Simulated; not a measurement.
**Si in [Ne] 3s2 3p2: an all-electron calculation**

Wanted: eigenvalues, radial structure and energy terms of neutral silicon.

The numbers are computed with a radial shooting solver on a logarithmic mesh, Libxc functionals (scalar-relativistic Kohn-Sham, B86b exchange with PBE correlation, spin-polarised, spherical densities, point nucleus; open shells are filled with parallel spins first), except any that are marked as measured or tabulated.

### 1 What is computed

| Item | Value |
| --- | --- |
| element | silicon (Z = 14) |
| charge | 0 |
| electrons | 14 |
| configuration | [Ne] 3s2 3p2 |

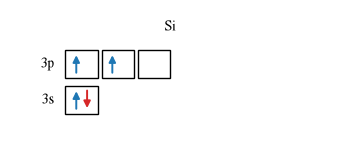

Outer shells as boxes.

### 2 The run

Settings of this run:

```text
Z 14
configuration [Ne] 3s2 3p2 4s0 3d0
relativity scalar-relativistic
functional b86_mgc,pbe
spin polarised
nucleus point
c 137.035999084
```

Launch:

```console
> python run_ks.py task.json out
```

The same process makes all the runs of this session.

Q: Predict the outcome of this run.

As calculated:

```
                        quantity                   value
                    total energy      -289.99718 hartree
exchange-correlation share of it                  7.18 %
                            −T/E                  1.0025
          highest occupied level        3p up, -4.635 eV
    most extended occupied level  3p up, <r> = 2.74 bohr
 radius at density 0.001 e/bohr³               4.41 bohr
    maxima of the radial density                       3
         ionisation energy, NIST         8.152 (exp.) eV
```

**Reading.** 3 principal shells are occupied and 3 maxima appear in the radial density. −T/E is 1.002: with relativity the kinetic term as defined here no longer equals −E. The top level binds by 4.635 eV, 57 % of the NIST ionisation energy of 8.152 eV; the potential of a semilocal functional falls off too fast, so its top eigenvalue is too shallow. Open shells are spherical and high-spin; term and fine-structure splittings are not resolved.

**Sources of the measured values.**

From NIST: ionisation energy of Si 8.15168 eV.

The run behind this took 0.19 s on one thread of Arm Neoverse N1. The host was shared, so the time is rough.
